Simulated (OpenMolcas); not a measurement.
# V⁴⁺: multiconfigurational calculation

V⁴⁺, among 5 point charges of −1.5 e at 1.83 Å, trigonal bipyramid (D3h), axial distortion 1.12, whose field is part of the energies. Computed at this level: state-averaged CASSCF, active space 1 electron in the shell 3d, basis ANO-RCC-VTZP, DKH2 scalar Hamiltonian, spin-orbit coupling by RASSI with atomic mean-field integrals (OpenMolcas).

Log (extracts):
```
--- SEWARD ---
Basis set label: V.ANO-RCC...6S5P3D2F1G.

      Electronic valence basis set:
      ------------------
      Associated Effective Charge  23.000000 au
      Associated Actual Charge     23.000000 au
      Nuclear Model: Point charge

      Shell  nPrim  nBasis  Cartesian Spherical Contaminant
         s      21       6        X
         p      15       5        X
         d      10       3                 X
         f       6       2                 X
         g       4       1                 X
                  Relativistic Douglas-Kroll-Hess integrals:
                    - DKH order of Hamiltonian: 2
                    - DKH order of Properties : 0
                  Atomic mean-field integrals
--- RASSCF ---
Wave function specifications:
      -----------------------------

      Number of closed shell electrons          18
      Number of electrons in active shells       1
      Max number of holes in RAS1 space          0
      Max nr of electrons in RAS3 space          0
      Number of inactive orbitals                9
      Number of active orbitals                  5
      Number of secondary orbitals              45
      Spin quantum number                      0.5
      State symmetry                             1
Orbital specifications:
      -----------------------

      Symmetry species                           1
                                                 a
      Frozen orbitals                            0
      Inactive orbitals                          9
      Active orbitals                            5
      RAS1 orbitals                              0
      RAS2 orbitals                              5
      RAS3 orbitals                              0
      Secondary orbitals                        45
      Deleted orbitals                           0
      Number of basis functions                 59
      Number of CSFs                             5
      Number of root(s) required                 5
      Iter CI   SX   CI       RASSCF       Energy    max ROT     max BLB   max BLB  Level Ln srch  Step   QN
          iter iter root      energy       change     param      element    value   shift minimum  type update
 Nr of preliminary CI iterations:   1
        1   1   12    0  -952.71866148    0.00E+00   3.09E-01*   8  22 1 -5.30E-01*  0.15   0.00    SX    NO
        2   1   11    0  -952.99613081   -2.77E-01*  8.25E-03    6  17 1 -9.07E-02*  0.31   0.00    SX    NO
        3   1   10    0  -953.00127730   -5.15E-03*  4.80E-03    2  17 1 -9.77E-03*  0.28   0.00    SX    NO
        4   1    8    0  -953.00141035   -1.33E-04*  5.14E-04    6  17 1 -2.67E-03*  0.29   0.00    SX    NO
        5   1    8    0  -953.00141462   -4.27E-06*  1.83E-04    8  10 1 -4.52E-04*  0.29   0.99    QN   YES
        6   1    7    0  -953.00141486   -2.40E-07* -1.29E-04    8  10 1 -1.67E-04*  0.29   1.26    QN   YES
        7   1    6    0  -953.00141488   -2.26E-08* -9.80E-05    7  14 1  2.16E-05   0.29   0.99    QN   YES
        8   1    5    0  -953.00141488   -1.61E-09   3.23E-05    8  19 1 -6.30E-06   0.29   0.79    QN   YES
      Convergence after  8 iterations
        9   1    5    0  -953.00141489   -2.65E-10   3.23E-05    7  18 1 -7.42E-07   0.29   0.79    QN   YES
      Natural orbitals and occupation numbers for root  1
      sym 1:  -0.000000   0.000000  -0.000000   1.000000   0.000000
      Natural orbitals and occupation numbers for root  2
      sym 1:  -0.000000   1.000000  -0.000000  -0.000000   0.000000
      Natural orbitals and occupation numbers for root  3
      sym 1:  -0.000000  -0.000000   0.000000  -0.000000   1.000000
::    RASSCF root number  1 Total energy:   -953.00707602
::    RASSCF root number  2 Total energy:   -953.00707602
::    RASSCF root number  3 Total energy:   -952.99935008
::    RASSCF root number  4 Total energy:   -952.99935007
::    RASSCF root number  5 Total energy:   -952.99422223
--- RASSI ---
SPIN-FREE ENERGIES:
  (Shifted by EMIN (a.u.) =       -953.0070760228)

 SF State       Relative EMIN(au)   Rel lowest level(eV)    D:o, cm**(-1)      L_eff

     1             0.0000000000        0.0000000000              0.0000         2.0
     2             0.0000000019        0.0000000523              0.0004         2.0
     3             0.0077259410        0.2102335641           1695.6480         2.0
     4             0.0077259490        0.2102337814           1695.6498         2.0
     5             0.0128537971        0.3497696388           2821.0824         2.0
     Dipole printing threshold changed to   1.00000000E+00

++ Dipole transition strengths (spin-free states):
   -----------------------------------------------
     for osc. strength at least  1.00000000E+00

  ( Max oscillator strength is only    8.6073213145774619E-008 )
--
Eigenvalues of complex Hamiltonian:
   -----------------------------------
  (Shifted by EMIN (a.u.) =       -953.0070760228)

 SO State       Relative EMIN(au)   Rel lowest level(eV)    D:o, cm**(-1)     J-value

     1            -0.0006862789        0.0000000000              0.0000         1.8
     2            -0.0006862789        0.0000000000              0.0000         1.8
     3             0.0003547477        0.0283277763            228.4789         1.7
     4             0.0003547477        0.0283277763            228.4789         1.7
     5             0.0068147760        0.2041141018           1646.2913         1.4
     6             0.0068147760        0.2041141018           1646.2913         1.4
     7             0.0088318709        0.2590020505           2088.9924         1.2
     8             0.0088318709        0.2590020505           2088.9924         1.2
     9             0.0129905732        0.3721661041           3001.7221         2.2
    10             0.0129905732        0.3721661041           3001.7221         2.2
Weights of the five most important spin-orbit-free states for each spin-orbit state.

 SO State  Total energy (au)           Spin-free states, spin, and weights
 -------------------------------------------------------------------------------------------------------
    1        -0.000686       1 0.5  0.4950    2 0.5  0.4950    5 0.5  0.0100    3 0.5  0.0000    4 0.5  0.0000
    2        -0.000686       1 0.5  0.4950    2 0.5  0.4950    5 0.5  0.0100    3 0.5  0.0000    4 0.5  0.0000
    3         0.000355       2 0.5  0.4849    1 0.5  0.4849    3 0.5  0.0151    4 0.5  0.0151    5 0.5  0.0000
    4         0.000355       2 0.5  0.4849    1 0.5  0.4849    3 0.5  0.0151    4 0.5  0.0151    5 0.5  0.0000
    5         0.006815       3 0.5  0.4849    4 0.5  0.4849    1 0.5  0.0151    2 0.5  0.0151    5 0.5  0.0000
    6         0.006815       3 0.5  0.4849    4 0.5  0.4849    1 0.5  0.0151    2 0.5  0.0151    5 0.5  0.0000
    7         0.008832       4 0.5  0.5000    3 0.5  0.5000    2 0.5  0.0000    1 0.5  0.0000    5 0.5  0.0000
    8         0.008832       4 0.5  0.5000    3 0.5  0.5000    2 0.5  0.0000    1 0.5  0.0000    5 0.5  0.0000
    9         0.012991       5 0.5  0.9900    2 0.5  0.0050    1 0.5  0.0050    4 0.5  0.0000    3 0.5  0.0000
   10         0.012991       5 0.5  0.9900    2 0.5  0.0050    1 0.5  0.0050    4 0.5  0.0000    3 0.5  0.0000
 -------------------------------------------------------------------------------------------------------
```

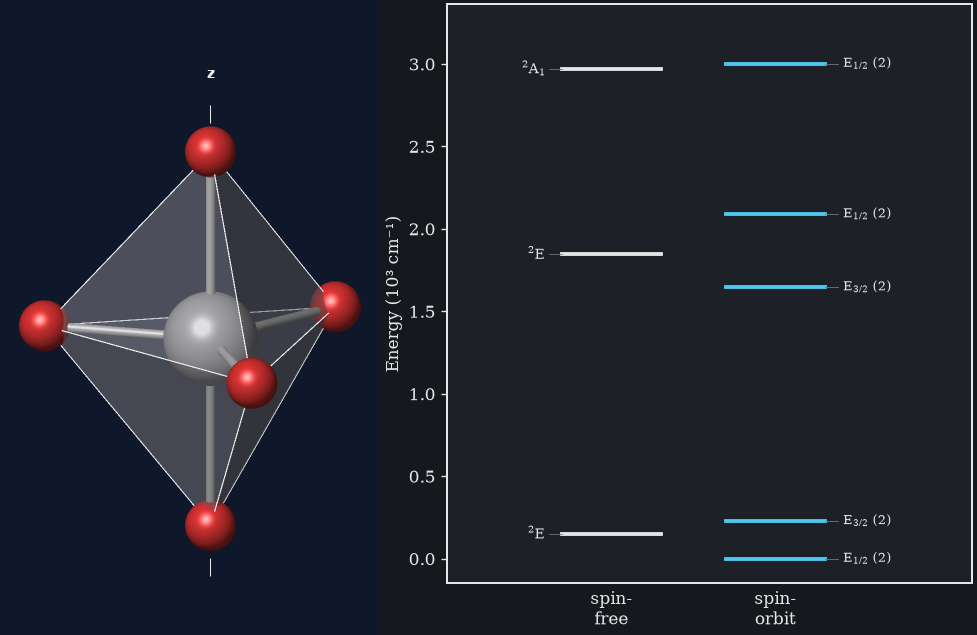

Fig. 1: V⁴⁺ (3d) among 5 point charges of −1.5 e at 1.83 Å, arranged as: trigonal bipyramid (D3h), axial distortion 1.12, with its levels. Labels give the representation in O, Td, D4 or D3 as the site allows (double group for half-integer spin) where it could be assigned and, in brackets, the degeneracy; spin-free states, where drawn, share the zero of the spin-orbit levels. The ground level is E₁/₂, a Kramers doublet, 100 % from states of spin multiplicity 2. Its principal g values are 0.02, 0.47 and 0.47, easy-plane. The next level lies at 228 cm⁻¹ (E₃/₂). The lowest spin-free state is ²E, from the free-ion D term; of the same spin there follow at 1,700 cm⁻¹ (²E) and 2,820 cm⁻¹ (²A₁) above it.

Input:
```
&GATEWAY
Coord
1

V 0.0 0.0 0.0
Basis=ANO-RCC-VTZP
Group=NoSym
NoMove
AngMom=0.0 0.0 0.0
AMFI
XField
5 Angstrom 0
1.830000 0.000000 0.000000 -1.500000
-0.915000 1.584826 0.000000 -1.500000
-0.915000 -1.584826 0.000000 -1.500000
0.000000 0.000000 2.049600 -1.500000
0.000000 0.000000 -2.049600 -1.500000
&SEWARD
&RASSCF
FileOrb=start.orb
Symmetry=1
Spin=2
nActEl=1 0 0
Inactive=9
Ras2=5
CIRoot=5 5 1
SDav=5
CIMx=300
Iter=120 100
PrWF=0.3
OrbListing=Nothing
MaxOrb=0
>>> COPY $Project.JobIph JOB001
&RASSI
NrOfJobIphs=1 5
1 2 3 4 5
IphNames
JOB001
EJob
SpinOrbit
DIPRint=1.0
SOCoupling=1000.0
Subsets=2
Property=9
'ANGMOM' 1 'ANGMOM' 2 'ANGMOM' 3 'MLTPL  1' 1 'MLTPL  1' 2 'MLTPL  1' 3
'AMFI' 1 'AMFI' 2 'AMFI' 3
SOProperty=3
'ANGMOM' 1 'ANGMOM' 2 'ANGMOM' 3
```

The file start.orb holds starting orbitals from an earlier step. A driver script formed the levels outside the program, from RASSI's spin-orbit matrix and the active-space energies, averaged over the components of each term or state.

Launched with:
```bash
OMP_NUM_THREADS=1 MOLCAS_MEM=1689 MOLCAS_PROJECT=a pymolcas a.inp > a.log  # once for each step of the input, in one work folder
```

Results in brief:

- outcome: converged
- energy of the lowest spin-free term: −953.00708 hartree
- energy of the lowest spin-orbit level: −953.00776 hartree
- largest spread among components of a term: 0.0 cm⁻¹
- hardware: 1 thread of Intel Xeon (Emerald Rapids), 192 GiB of memory available, shared host
- wall time: 1.7 s

Notes:

To bear in mind: point charges lack covalency, field too small at true ligand charges.
